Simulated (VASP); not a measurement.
# Electronic density of states of TiAl₃

TiAl₃, tetragonal, space group I4/mmm (No. 139), a = 3.822 Å and c = 8.561 Å. Computed with r²SCAN in VASP (a plane-wave cutoff of 450 eV and 17 × 17 × 17 k-points). The cell was relaxed with r²SCAN. Zero is the Fermi level.

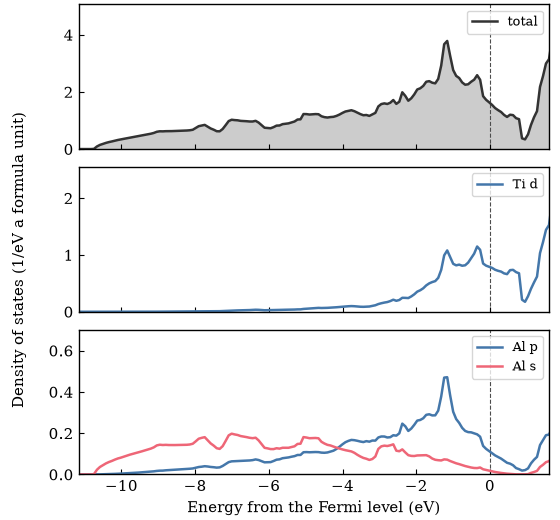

At the Fermi level there are 1.6 states per eV and formula unit. The filled states reach without a break from zero down to about −10.7 eV and hold 13 electrons a formula unit. The run's other 8 electrons a formula unit lie deeper. The curves by orbital count only what lies inside spheres round the atoms. The run says nothing on whether this crystal structure is the stable one.

Run time: 23 min on 2 MPI ranks of Intel Xeon Platinum 8259CL at 2.50GHz (Skylake/Cascade Lake), shared host (VASP, SCF and DOS, r2SCAN, TiAl3, 4 atoms, k-mesh 17×17×17, cutoff 450 eV).
